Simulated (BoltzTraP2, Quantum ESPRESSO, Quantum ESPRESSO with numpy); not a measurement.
# What limits the mobility in BN, part 2 of 2

Wanted: Fröhlich constants, polaron energies and a first estimate of mobilities in BN.

Quantum ESPRESSO 7.5; DFT LDA, scalar-relativistic, plane waves, PseudoDojo norm-conserving pseudopotentials.

So far, mean eps_0 (ions relaxed, fixed cell): step 6 (modes, infrared intensities and the static constant) 6.88.

### Step 8. Models fed with these numbers (continued)

Isotropic Froehlich model, one effective LO mode; binding, v, w, mass and radius near 0 K, while the mobility takes v and w at 300 K. Polarons, by row:

| carrier | Froehlich alpha | alpha hw (meV) | Feynman binding energy (meV) | v | w | model mass v²/w² (band masses) | radius (Å) | Hellwarth mobility at 300 K (cm²/Vs) |
| --- | --- | --- | --- | --- | --- | --- | --- | --- |
| electron | 0.461 | 71.8 | 72.5 | 3 | 2.89 | 1.08 | 28.3 | 1750 |
| hole | 0.664 | 103 | 105 | 3.02 | 2.86 | 1.11 | 16.3 | 729 |

300 K, model. Table of mobility by carriers; values in cm²/Vs:

| carriers (cm^-3) | electron, mobility | hole, mobility |
| --- | --- | --- |
| 1.0e15 | 2540 | 1530 |
| 1.0e16 | 2010 | 1270 |
| 1.0e17 | 1060 | 721 |
| 1.0e18 | 366 | 248 |
| 1.0e19 | 159 | 86 |
| 1.0e20 | 101 | 62.5 |

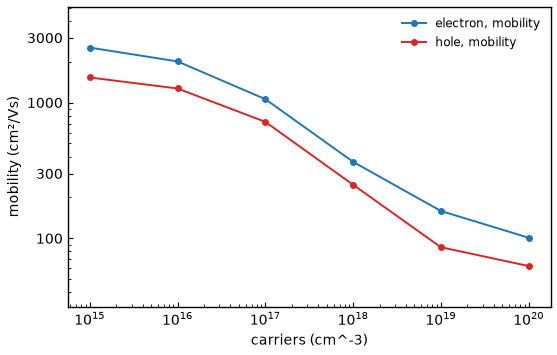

Mobility, plotted against carriers.

Models at n = N_ionised = 1e16 cm^-3; no intervalley or optical deformation scattering. The electron mobility by temperature; values in cm²/Vs:

| temperature (K) | Hellwarth polaron | acoustic | polar optical | impurity | total |
| --- | --- | --- | --- | --- | --- |
| 100 | 1.1e8 | 20800 | 1.6e9 | 5230 | 3410 |
| 150 | 3.8e5 | 11300 | 4.0e6 | 8270 | 3570 |
| 200 | 24600 | 7360 | 2.0e5 | 11600 | 3240 |
| 300 | 1750 | 4010 | 10100 | 18900 | 2010 |
| 400 | 496 | 2600 | 2160 | 27000 | 994 |
| 500 | 240 | 1860 | 822 | 35700 | 516 |
| 700 | 108 | 1120 | 253 | 54600 | 197 |

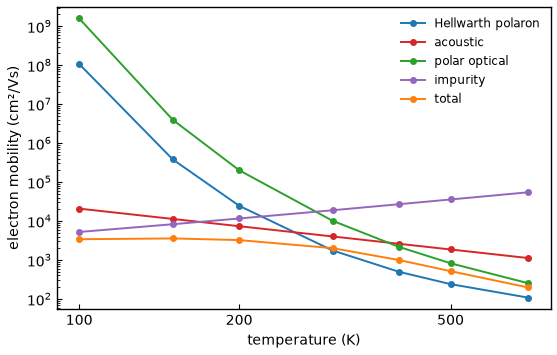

Electron mobility, plotted against temperature.

Models at n = N_ionised = 1e16 cm^-3; no intervalley or optical deformation scattering. Hole mobility against temperature; values in cm²/Vs:

| temperature (K) | Hellwarth polaron | acoustic | polar optical | impurity | total |
| --- | --- | --- | --- | --- | --- |
| 100 | 4.5e7 | 14400 | 6.9e8 | 4120 | 2570 |
| 150 | 1.6e5 | 7820 | 1.7e6 | 6640 | 2640 |
| 200 | 10300 | 5080 | 87300 | 9400 | 2350 |
| 300 | 729 | 2760 | 4390 | 15500 | 1270 |
| 400 | 207 | 1800 | 942 | 22300 | 545 |
| 500 | 100 | 1280 | 358 | 29600 | 261 |
| 700 | 45 | 776 | 110 | 45600 | 93.4 |

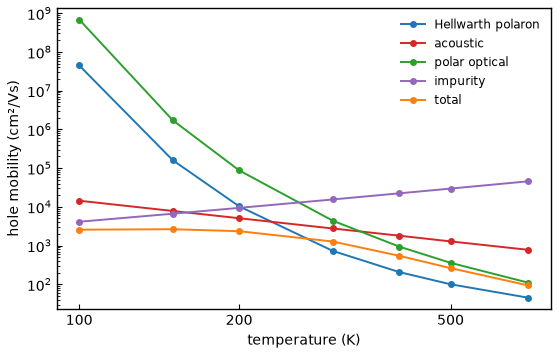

Hole mobility against temperature.

Formulas: α = (e²/4πε₀ħ)(1/ε∞ − 1/ε₀)√(m/2ħω) with the density-of-states mass of one valley; Feynman's variational v and w at temperature (Ōsaka), with Hellwarth's mobility on the conductivity mass; acoustic rate ∝ D² kT g(E)/C; Brooks–Herring impurities; elastic rates added at each energy, and the polar term solved with its in-scattering on Rode's ladder of energies E ± ħω; hydrogenic level 13.6 eV · m/ε₀² on the conductivity mass. The relaxation-time rows were computed again from the same inputs, since a first pass had left out the in-scattering and read low.

The models took:

| Property | Result |
| --- | --- |
| masses from | DFT LDA, scalar-relativistic, plane waves, PseudoDojo norm-conserving pseudopotentials  |
| coupling from | DFT LDA, scalar-relativistic, plane waves, PseudoDojo norm-conserving pseudopotentials  |
| ε∞ | 4.543  |
| ε static | 6.878  |
| LO energy | 155.7 meV, effective (Hellwarth-Biaggio B) |
| longitudinal modulus | 860.8 GPa |
| potential reference | electrostatic potential at the nuclei  |
| electron DOS mass | 0.436 m_e, one valley and band |
| electron conductivity mass | 0.388 m_e |
| electron valleys or bands | 3  |
| electron deformation potential | 10.84 eV (0.5 at least) |
| hole DOS mass | 0.904 m_e, one valley and band |
| hole conductivity mass | 0.619 m_e |
| hole valleys or bands | 3  |
| hole deformation potential | 5.98 eV (0.5 at least) |

### Step 9. Outcome

* electron polaron: α = 0.461, binding 72.5 meV, Hellwarth mobility (polar modes) 1750 cm²/Vs at 300 K
* hole polaron: α = 0.664, binding 105 meV, Hellwarth mobility (polar modes) 729 cm²/Vs at 300 K
* electron mobility, model, 300 K, 1e17 cm⁻³: 1060 cm²/Vs
* hole mobility, model, 300 K, 1e17 cm⁻³: 721 cm²/Vs
* electron hydrogenic level: 112 meV, effective-mass donor or acceptor, conductivity mass and static constant
* electron bohr radius: 9.38 Å
* hole hydrogenic level: 178 meV, effective-mass donor or acceptor, conductivity mass and static constant
* hole bohr radius: 5.88 Å
* Fröhlich estimate of the gap shift: -174.8 meV, zero-point, weak-coupling estimate
* Wannier exciton binding: 157, 68.6 meV, with eps_inf and with eps_static

What this shows: The relaxation-time mobilities include in-scattering, computed again from the inputs after a first pass without it. Both carriers couple weakly to the polar modes (α under 1), and a band picture holds. The continuum model cannot tell whether a carrier traps itself on a few atoms, as holes do in many halides and oxides. Two models stand side by side: the polaron model dresses the carrier and counts polar modes alone, while the relaxation-time model keeps the bare mass and adds acoustic and impurity scattering, so their mobilities need not agree. Hellwarth's formula also reads low where kT is well under the phonon energy, by about 3kT/2ħω. For electrons at 300 K and 1e16 cm⁻³ the acoustic scattering limits the model's mobility. For holes at 300 K and 1e16 cm⁻³ the acoustic scattering limits the model's mobility. These are closed-form models on parabolic, isotropic bands, good for trends. They leave out intervalley, optical deformation and piezoelectric scattering, so where polar coupling is weak the mobilities can be several times too high, for holes up to ten times. Semilocal functionals usually give gaps that are too small, and light masses that are too light along with them. Without spin–orbit coupling the valence top is threefold; the coupling would split off one band and change the heavy-hole masses.

Comparison with the measured values:

| quantity | measured | LDA PseudoDojo norm-conserving, Quantum ESPRESSO |
| --- | --- | --- |
| Raman mode, TO phonon at Gamma (cm⁻¹) | 1056 | 1021 (-3.4 %) |

Measured values from arxiv:1812.11146 (2018).

Verdict: The Raman mode is off by -3.4 %: fair agreement. The grades are ours: good and fair within 3 and 7 % for the Raman mode. For Raman mode the calculation has a static lattice, without zero-point motion or thermal motion.

Wall times in the study that this comes from, which may hold more runs than are used here (LDA, BN, 2 atoms, cutoff 84 Ry), on shared hosts:

| program | run | k-mesh | hardware | runs | wall time |
| --- | --- | --- | --- | --- | --- |
| Quantum ESPRESSO's pw.x | SCF | 12×12×12 | 8 MPI ranks of Arm Neoverse V2 | 1 | 2.2 s |
| Quantum ESPRESSO's pw.x | bands at fixed density | – | 8 MPI ranks of Arm Neoverse V2 | 1 | 2.2 s |
| Quantum ESPRESSO's ph.x | phonons by linear response | 12×12×12 | 8 MPI ranks of Arm Neoverse V2 | 1 | 12 s |
| Quantum ESPRESSO's dynmat.x | zone-centre modes, IR and Raman | 12×12×12 | 1 thread of Arm Neoverse V2 | 2 | 0.47 s each |

Each time is that of one step. Some steps read the files of earlier runs, which need not all be listed here.

[Hosts, paths, dates, database ids (printed as entryN), source tags and the programs' standing remarks are cut or masked in the printed files.]
